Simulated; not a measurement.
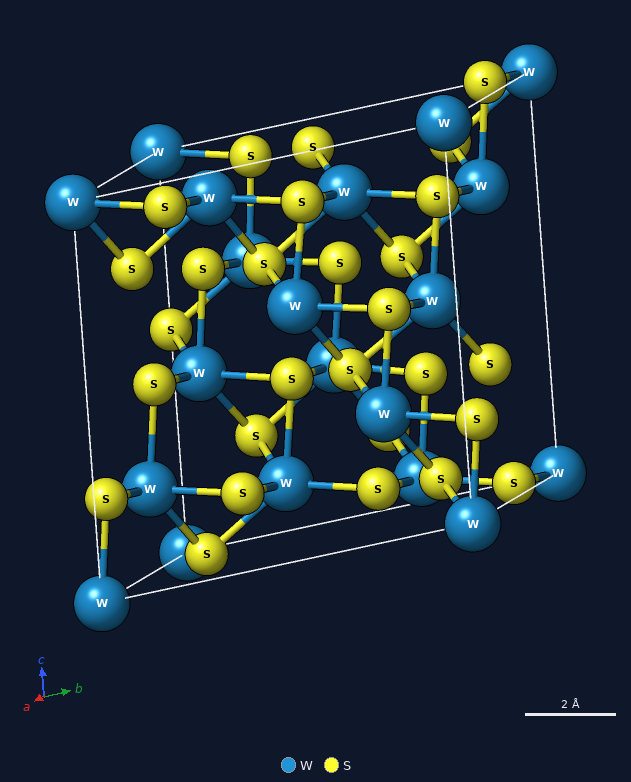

*The input geometry (ball-and-stick view of the cell of the calculation, seen slightly off an axis). An atom can appear more than once, as a periodic image.*

Run report: W13S25 (charge +1), geometry relaxation (part 1 of 3)

- system: W13S25 (defect cell, 38 atoms in the cell, total charge +1)
- method: DFT PBE, scalar-relativistic, plane waves, PAW, spin-polarised

The structure derives from a Materials Project entry. It belongs to a series of runs on one base structure; here: S vacancy (site a), charge +1, atoms relaxed at the host's cell, started again with a moment of 3 μB.

## Input file
```yaml
crystal:
  lattice:
    - [-4.781620989, -4.601116942, 7.4744493696]
    - [6.375494652, -1.8404467768, 7.4744493696]
    - [-1.593873663, 6.4415637188, 7.4744493696]
  atoms:
    - { symbol: W, position: [0.6918302135, 0.0770156853, 0.2305326189] }
    - { symbol: W, position: [-0.0009218201, 0.0003453089, -0.0009383729] }
    - { symbol: W, position: [0.4603062265, 0.3843241069, 0.1538870148] }
    - { symbol: W, position: [0.9246902805, 0.7672247186, 0.3104532441] }
    - { symbol: W, position: [0.3819665665, 0.1570024692, 0.4634686632] }
    - { symbol: W, position: [0.8563241744, 0.5362138049, 0.6158613266], spin: 1.0 }
    - { symbol: W, position: [0.7717390165, 0.3098710056, 0.9208198084] }
    - { symbol: W, position: [0.2290983626, 0.6910960926, 0.0767404883] }
    - { symbol: W, position: [0.1511046867, 0.4624149349, 0.394960466], spin: 1.0 }
    - { symbol: W, position: [0.6151167738, 0.8455037706, 0.5378810353] }
    - { symbol: W, position: [0.0771699023, 0.2414920596, 0.6898564815], spin: 1.0 }
    - { symbol: W, position: [0.5381835105, 0.614263682, 0.8445290413] }
    - { symbol: W, position: [0.3058181525, 0.9233175571, 0.7678276229] }
    - { symbol: S, position: [0.1004128657, 0.4855792034, 0.6391226662] }
    - { symbol: S, position: [0.4023969823, 0.4065418963, 0.4034893465] }
    - { symbol: S, position: [0.8647779933, 0.7875253892, 0.5600350211] }
    - { symbol: S, position: [0.3243845442, 0.1736133677, 0.7138839402] }
    - { symbol: S, position: [0.7885073109, 0.5602816141, 0.8631031527] }
    - { symbol: S, position: [0.2481664464, 0.9401540058, 0.0175939211] }
    - { symbol: S, position: [0.1751738015, 0.7097098364, 0.32698158] }
    - { symbol: S, position: [0.6331695343, 0.0951456782, 0.4802570273] }
    - { symbol: S, position: [0.5549477347, 0.8640701108, 0.7869092321] }
    - { symbol: S, position: [0.0213449103, 0.2498935225, 0.9411551313] }
    - { symbol: S, position: [0.4788650737, 0.6333892322, 0.0936427314] }
    - { symbol: S, position: [0.9415351772, 0.0183973545, 0.2487159919] }
    - { symbol: S, position: [0.7099380583, 0.3267411818, 0.1719814237] }
    - { symbol: S, position: [0.2562481219, 0.2670360967, 0.2707072121] }
    - { symbol: S, position: [0.7319403341, 0.6414959548, 0.4205428328] }
    - { symbol: S, position: [0.1803173796, 0.0431351223, 0.569888812] }
    - { symbol: S, position: [0.6579101865, 0.4162747008, 0.7191502407] }
    - { symbol: S, position: [0.1074221268, 0.8018164928, 0.8789356271] }
    - { symbol: S, position: [0.031173722, 0.5656249343, 0.1965785446] }
    - { symbol: S, position: [0.4924116591, 0.9576981766, 0.3409174093] }
    - { symbol: S, position: [0.416587122, 0.7254487421, 0.6461825828] }
    - { symbol: S, position: [0.8818027438, 0.1171832709, 0.7949823153] }
    - { symbol: S, position: [0.3403181119, 0.4926772143, 0.9552661898] }
    - { symbol: S, position: [0.8020743697, 0.8776485198, 0.111121909] }
    - { symbol: S, position: [0.572416409, 0.1873682424, 0.0311611083] }
  host:
    lattice:
      - [1.593873663, 0.9202233884, 7.4744493696]
      - [-1.593873663, 0.9202233884, 7.4744493696]
      - [0.0, -1.8404467768, 7.4744493696]
    atoms:
      - { symbol: W, position: [0.0006774491, 0.0006774491, 0.0006774491] }
      - { symbol: S, position: [0.4040742703, 0.4040742703, 0.4040742703] }
      - { symbol: S, position: [0.2639482806, 0.2639482806, 0.2639482806] }
total_charge: 1
basis:
  ecutwfc: 420
  xc_grid: 2
kpoints:
  mp_grid: { grid: [2, 2, 2], shift: [0.5, 0.5, 0.5] }
hamiltonian:
  xc: pbe
scf:
  occupations: { method: gaussian, width: 0.01 }
output:
  forces: true
  stress: false
  eigenvalues: true
  populations: true
  charged_corrections:
    defect_position: [0.95625597, 0.34087136, 0.49471751]
    epsilon: [[11.5894, 0.0, 0.0], [0.0, 11.5894, 0.0], [0.0, 0.0, 3.2073]]
  write_density: true
  write_potential: true
  elf: true
  volumetric_format: npy
magnetization:
  spin_polarized: true
relax:
  adjacent_minimum: "off"
  f_tol: 0.025
  max_steps: 45
```

Command:
```bash
dft run input.yaml --threads 4 --pin off --max-ram 10240MiB --backend cpu --events-out ev --progress --plain --runs-dir out
```

## The program's output
```
Engine: dft, x86_64-unknown-linux-gnu
Pseudopotentials: kind: paw
Pseudopotential: W, paw, valence charge 14, recommended cutoff 420 eV (normal), W.paw
Pseudopotential: S, paw, valence charge 6, recommended cutoff 420 eV (normal), S.paw
Functional definition: PBE
  parameter kappa = 0.804
  parameter beta = 0.06672455060314922
  exchange = pbe_x(kappa = kappa, mu = beta*pi^2/3)
  correlation = pbe_c(beta = beta)
Crystal: 38 atoms, lattice volume = 855.108 Å³
Basis set: ecut = 420 eV, 16705 PW (Γ), exchange–correlation on 144×144×144 points (8 copies of the dense FFT grid, shifted against one another)
Bands: 205, of which v1, the nominal top of the filled ones, is band 166 counted from 1 (165 counted from 0)
Symmetry: 1 space group operations
Space group: P1 (ITA 1), of the structure as read, at distance tolerance 9.5e-5 Å
Magnetic group: BNS 1.1 (UNI 1), of the structure as read, at distance tolerance 9.5e-5 Å
k-points: 4 of 8 (time reversal used)
Non-local potential: W, projectors of the file, l = 0: 3, l = 1: 2, l = 2: 2, l = 3: 1
Non-local potential: S, projectors of the file, l = 0: 2, l = 1: 2, l = 2: 2
PAW form: soft (Blöchl's): semilocal exchange-correlation on the pseudo side does not see the compensation charge
PAW one-centre angular grid: W, 590 points (default); XC on 64 Gauss nodes
PAW one-centre angular grid: S, 110 points (default); XC on 64 Gauss nodes
Initial density: superposition of atomic densities (chi_scale 0.1, normalization cell)
Starting moments: Σ|m| = 3 μB on 3 of 38 sites
Initial wavefunctions: pseudopotential atomic-orbital guess
Functional: x = pbe(κ = 0.804, μ = 0.2195149727645171), c = pbe(β = 0.06672455060314922)
SCF iter   1: F=—  HF=-157596.254338 eV  |F-HF|=—  |Δ(HF+E_count)|=         —  Δρ=2.17e-2 (↑2.17e-2 ↓2.01e-2)  dr2=1.78e1  dr2_m=2.23e-1  M=0.500 μB ∫|m|=1.814 μB  β_m=0.30  ethr=3.10e-3  ⟨swp⟩=7.0  Hψ=6871  notcnv=0  defer=85
Mixer restart at iter 1: flushing history
preconditioner: auto → Resta (q_TF=auto, 2.329 Å⁻¹)  ε∞=6.1  [insulator: Δε(μ)=0.101 eV  Ē_g=8.442 eV  σ=0.010 eV  W_gap=0.66  n_scr=178 (ndim 8)  ℏωp=19.1 eV  f_vac=0.176  D(μ)=38.56/eV (n_scr^D=342)  ε∞_Penn≈6.1]
spin=Collinear: Resta preconditioning applied to the charge; magnetization (m = ρ↑ − ρ↓) channel mixes plain (no charge-response kernel on spin).
SCF iter   2: F=—  HF=-157593.398577 eV  |F-HF|=—  |Δ(HF+E_count)|=    2.86e0  Δρ=1.52e-2 (↑1.52e-2 ↓1.41e-2)  dr2=9.41e0  dr2_m=1.35e-1  M=0.500 μB ∫|m|=1.548 μB  β_m=0.61  ethr=3.10e-3  ⟨swp⟩=2.0  Hψ=1927  notcnv=0  defer=275
SCF iter   3: F=—  HF=-157591.318992 eV  |F-HF|=—  |Δ(HF+E_count)|=    2.08e0  Δρ=4.54e-3 (↑3.88e-3 ↓4.54e-3)  dr2=9.86e-1  dr2_m=1.69e-2  M=0.500 μB ∫|m|=0.916 μB  β_m=0.59  ethr=2.84e-3  ⟨swp⟩=2.6  Hψ=2420  notcnv=0  defer=275
SCF iter   4: F=—  HF=-157591.405308 eV  |F-HF|=—  |Δ(HF+E_count)|=   8.63e-2  Δρ=2.20e-3 (↑1.54e-3 ↓2.20e-3)  dr2=2.65e-1  dr2_m=6.01e-3  M=0.500 μB ∫|m|=0.791 μB  β_m=0.80  ethr=2.98e-4  ⟨swp⟩=4.2  Hψ=2775  notcnv=0  defer=260
SCF iter   5: F=—  HF=-157591.467925 eV  |F-HF|=—  |Δ(HF+E_count)|=         —  Δρ=8.96e-4 (↑8.79e-4 ↓8.96e-4)  dr2=6.80e-2  dr2_m=7.20e-4  M=0.500 μB ∫|m|=0.584 μB  β_m=0.80  ethr=8.00e-5  ⟨swp⟩=3.5  Hψ=2792  notcnv=0  defer=260
SCF iter   6: F=—  HF=-157591.474879 eV  |F-HF|=—  |Δ(HF+E_count)|=   6.95e-3  Δρ=8.94e-4 (↑8.84e-4 ↓8.94e-4)  dr2=8.23e-2  dr2_m=4.59e-5  M=0.500 μB ∫|m|=0.550 μB  β_m=0.63  ethr=2.05e-5  ⟨swp⟩=4.1  Hψ=2551  notcnv=0  defer=251
SCF iter   7: F=—  HF=-157591.474296 eV  |F-HF|=—  |Δ(HF+E_count)|=   5.83e-4  Δρ=3.37e-4 (↑3.37e-4 ↓3.00e-4)  dr2=1.16e-2  dr2_m=2.22e-5  M=0.500 μB ∫|m|=0.550 μB  β_m=0.82  ethr=2.05e-5  ⟨swp⟩=2.2  Hψ=2019  notcnv=0  defer=251
SCF iter   8: F=—  HF=-157591.482263 eV  |F-HF|=—  |Δ(HF+E_count)|=   7.97e-3  Δρ=1.68e-4 (↑1.68e-4 ↓1.55e-4)  dr2=3.16e-3  dr2_m=3.17e-6  M=0.500 μB ∫|m|=0.548 μB  β_m=0.91  ethr=3.50e-6  ⟨swp⟩=3.0  Hψ=2419  notcnv=0  defer=251
SCF iter   9: F=—  HF=-157591.482847 eV  |F-HF|=—  |Δ(HF+E_count)|=   5.84e-4  Δρ=1.32e-4 (↑1.29e-4 ↓1.32e-4)  dr2=1.82e-3  dr2_m=5.18e-7  M=0.500 μB ∫|m|=0.548 μB  β_m=0.72  ethr=9.55e-7  ⟨swp⟩=2.6  Hψ=2579  notcnv=0  defer=251
SCF iter  10: F=—  HF=-157591.482653 eV  |F-HF|=—  |Δ(HF+E_count)|=   1.94e-4  Δρ=4.99e-5 (↑4.99e-5 ↓4.01e-5)  dr2=2.19e-4  dr2_m=6.18e-7  M=0.500 μB ∫|m|=0.547 μB  β_m=0.77  ethr=5.51e-7  ⟨swp⟩=2.0  Hψ=2050  notcnv=0  defer=251
SCF iter  11: F=—  HF=-157591.482868 eV  |F-HF|=—  |Δ(HF+E_count)|=   2.15e-4  Δρ=2.43e-5 (↑2.43e-5 ↓1.79e-5)  dr2=4.89e-5  dr2_m=2.23e-7  M=0.500 μB ∫|m|=0.548 μB  β_m=0.83  ethr=6.60e-8  ⟨swp⟩=2.0  Hψ=2368  notcnv=0  defer=251
SCF iter  12: F=—  HF=-157591.482906 eV  |F-HF|=—  |Δ(HF+E_count)|=   3.77e-5  Δρ=1.09e-5 (↑9.95e-6 ↓1.09e-5)  dr2=9.92e-6  dr2_m=1.34e-7  M=0.500 μB ∫|m|=0.548 μB  β_m=0.81  ethr=1.48e-8  ⟨swp⟩=3.0  Hψ=2658  notcnv=0  defer=251
SCF iter  13: F=-157591.482896 eV  HF=-157591.482908 eV  |F-HF|=1.19e-5  |Δ(HF+E_count)|=   2.48e-6  Δρ=1.17e-5 (↑8.99e-6 ↓1.17e-5)  dr2=1.34e-5  dr2_m=3.00e-8  M=0.500 μB ∫|m|=0.548 μB  ethr=3.00e-9  ⟨swp⟩=18.0  Hψ=16062  notcnv=0
SCF 1 converged in 13 iterations: F = -157591.482896 eV  dr2 = 1.34e-5
  greatest PAW one-centre occupation: 1.000 electrons in one spin orbital (limit 2), on the W atom at site 5 (counted from 0), in its partial waves of l = 0
relax step   1: F+E_penalty+E_count = -157591.48289625 eV  Δ(F+E_penalty+E_count) = +0.000e0 eV  max|allowed force component| = 1.253e-2 eV/Å  Δτ_max = 0.0000 Å  (13 SCF iters, dr2 threshold 1.56e-5 eV, accepted)
Initial density: handed on by an earlier stage of this run
Starting moments: Σ|m| = 3 μB on 3 of 38 sites; this step starts from the density that it was given
Initial wavefunctions: those handed on with the density
iter 1 solved again at ethr=2.15e-9 eV; its pass at ethr=3.10e-3 eV (dr2=7.13e-6 eV) is discarded
SCF iter   1: F=—  HF=-157591.482907 eV  |F-HF|=—  |Δ(HF+E_count)|=         —  Δρ=8.70e-6 (↑7.44e-6 ↓8.70e-6)  dr2=7.13e-6  dr2_m=3.48e-8  M=0.500 μB ∫|m|=0.548 μB  β_m=0.65  ethr=2.15e-9  ⟨swp⟩=1.0  Hψ=3840  notcnv=0
preconditioner: auto → Resta (q_TF=auto, 2.329 Å⁻¹)  ε∞=6.5  [insulator: Δε(μ)=0.040 eV  Ē_g=8.157 eV  σ=0.010 eV  W_gap=0.65  n_scr=178 (ndim 8)  ℏωp=19.1 eV  f_vac=0.200  D(μ)=38.55/eV (n_scr^D=342)  ε∞_Penn≈6.5]
spin=Collinear: Resta preconditioning applied to the charge; magnetization (m = ρ↑ − ρ↓) channel mixes plain (no charge-response kernel on spin).
SCF iter   2: F=—  HF=-157591.482908 eV  |F-HF|=—  |Δ(HF+E_count)|=   8.60e-7  Δρ=8.49e-6 (↑7.47e-6 ↓8.49e-6)  dr2=7.47e-6  dr2_m=1.54e-8  M=0.500 μB ∫|m|=0.548 μB  β_m=0.30  ethr=2.15e-9  ⟨swp⟩=2.0  Hψ=2328  notcnv=0
SCF iter   3: F=—  HF=-157591.482907 eV  |F-HF|=—  |Δ(HF+E_count)|=   8.43e-7  Δρ=2.79e-6 (↑1.73e-6 ↓2.79e-6)  dr2=4.78e-7  dr2_m=1.15e-8  M=0.500 μB ∫|m|=0.548 μB  β_m=0.65  ethr=2.15e-9  ⟨swp⟩=1.8  Hψ=1733  notcnv=0
SCF iter   4: F=—  HF=-157591.482907 eV  |F-HF|=—  |Δ(HF+E_count)|=   3.41e-7  Δρ=1.22e-6 (↑1.13e-6 ↓1.22e-6)  dr2=1.26e-7  dr2_m=3.52e-10  M=0.500 μB ∫|m|=0.548 μB  β_m=0.59  ethr=1.44e-10  ⟨swp⟩=2.6  Hψ=2731  notcnv=0
SCF iter   5: F=—  HF=-157591.482907 eV  |F-HF|=—  |Δ(HF+E_count)|=   4.07e-9  Δρ=7.35e-7 (↑5.60e-7 ↓7.35e-7)  dr2=3.17e-8  dr2_m=3.33e-10  M=0.500 μB ∫|m|=0.548 μB  β_m=0.63  ethr=3.80e-11  ⟨swp⟩=2.0  Hψ=2224  notcnv=0
SCF iter   6: F=—  HF=-157591.482907 eV  |F-HF|=—  |Δ(HF+E_count)|=   7.49e-8  Δρ=1.16e-6 (↑1.01e-6 ↓1.16e-6)  dr2=1.75e-7  dr2_m=6.30e-11  M=0.500 μB ∫|m|=0.548 μB  β_m=0.82  ethr=9.58e-12  ⟨swp⟩=2.0  Hψ=2317  notcnv=0
SCF iter   7: F=-157591.482907 eV  HF=-157591.482907 eV  |F-HF|=7.33e-9  |Δ(HF+E_count)|=   1.74e-8  Δρ=2.81e-7 (↑2.67e-7 ↓2.81e-7)  dr2=1.00e-8  dr2_m=2.22e-12  M=0.500 μB ∫|m|=0.548 μB  ethr=9.58e-12  ⟨swp⟩=8.0  Hψ=11189  notcnv=0
SCF 2 converged in 7 iterations: F = -157591.482907 eV  dr2 = 1.00e-8
relax step   2: F+E_penalty+E_count = -157591.48290710 eV  Δ(F+E_penalty+E_count) = -1.085e-5 eV  max|allowed force component| = 1.242e-2 eV/Å  Δτ_max = 0.0000 Å  (7 SCF iters, accepted)
```

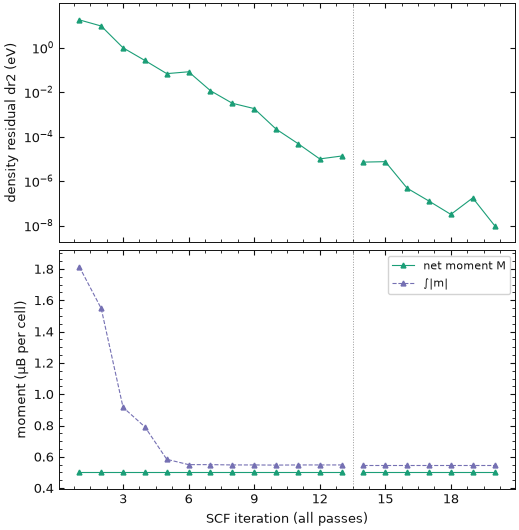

*Convergence of the self-consistent field: density residual dr2 and magnetic moment against the SCF iteration. The dotted lines part the SCF passes of the relaxation: geometry steps, rejected trials and re-solves on a re-selected basis.*

The passes take 13 and 7 iterations. The net moment stays at 0.5 μB per cell.

```
SCF converged after 7 iterations
Magnetization: 0.5000 μB (165.7500 up, 165.2500 down)
Absolute magnetization: 0.5483 μB (∫|ρ↑−ρ↓|, with the PAW one-centre terms)
Spin contamination: 0.0004 ħ² per cell (⟨S²⟩ above its minimum at these occupations)
Per-site moments (μB) at R_I (Å): [(0.011975693890054494, 0.9969650220264161), (0.02532449738627383, 0.9948530492748814), (0.025502736424189376, 0.9947700133990597), (0.0073536444110629, 0.9907240573614223), (0.007336258805507418, 0.9907485390923739), (0.01792447285443764, 0.9874333791213395), (0.007251362545293951, 0.9908132704972245), (0.027101868433938962, 0.9960450968712264), (0.017807481936220226, 0.9875428776651612), (0.02561238530268907, 0.9946715003527301), (0.017990035701414567, 0.987330882500489), (0.02686373487712262, 0.9962582562172989), (0.026897059465716196, 0.9962978445936936), (0.0002962862633619396, 0.987330882500489), (0.0019616218117925175, 0.9925743171055137), (0.001960536071844286, 0.9925817344241186), (0.0024913535684399388, 0.9916425629495973), (0.002494653745644061, 0.9918350223625738), (0.0022666419890134326, 0.9948530492748814), (0.0024933692748559744, 0.991981569673524), (0.001394858098178164, 0.9976586183862487), (0.002262861073347198, 0.9946715003527301), (0.0020004986621198987, 0.9924633945609929), (0.0022498861625221294, 0.9947700133990597), (0.0013781416969747301, 0.9976790093410794), (0.0013611490429359875, 0.9976916912882433), (0.0035431988323356995, 0.9907485390923739), (0.0034953789555133242, 0.9907387271072671), (0.004393973033900814, 0.9908791379013145), (0.00447114613549386, 0.9908541132227682), (0.0036415133212751778, 0.9959136620118627), (0.004477872721660245, 0.9907240573614223), (0.0022327468677127912, 0.9969650220264161), (0.003661888184861337, 0.9957337697386036), (0.0035220169635687046, 0.9908132704972245), (0.0036668224235893005, 0.9958772992648542), (0.0022067772161630675, 0.9970197400317451), (0.0021981475127336803, 0.9970468514058883)]
Free energy (F): -157591.482907 eV
Harris-Foulkes:  -157591.482907 eV  (|F-HF|=7.33e-9)
Internal energy: -157591.480980 eV  (E = F + TS)
E sigma→0 (E₀):  -157591.481944 eV
Entropy (-TS):   -0.001927 eV (-0.051 meV/atom)
Fermi energy:    7.526471 eV
--- Per-component energies (eV) ---
  E_band       = -3602.426370
  E_kinetic    = 8510.984845
  E_local      = -35696.838328  (includes V_loc(G=0)·N_el)
  E_nonlocal   = 714.043957
  E_hartree    = 14948.240671
  E_xc         = -5888.803867
  E_vxc        = -5278.459400  (∫ρ·V_xc dr)
  E_paw        = -126317.878608  (= ΣΔE_a)
  E_vpaw       = -1748.643513  (= ΣTr[D̂ρ^β])
  E_aug_tail   = -0.000773  (compensation charges beyond the density's cutoff)
  E_ewald      = -13861.228877
  E_smearing   = -0.001927  (= −TS)
  E_closure    = -0.000000  (closes the sum)
  E_deformation_potential = 14.157487  (in the stress; not in F)
  Σ components = -157591.482907   (vs F -157591.482907, Δ=0.00e0)
```

Run time: the PBE relaxation behind this (38 atoms in its input) took 2.8 min on 4 threads of Intel Xeon Platinum 8488C (Sapphire Rapids), with a peak memory of 3.7 GiB. The machine was shared with other jobs. The program was a development build.
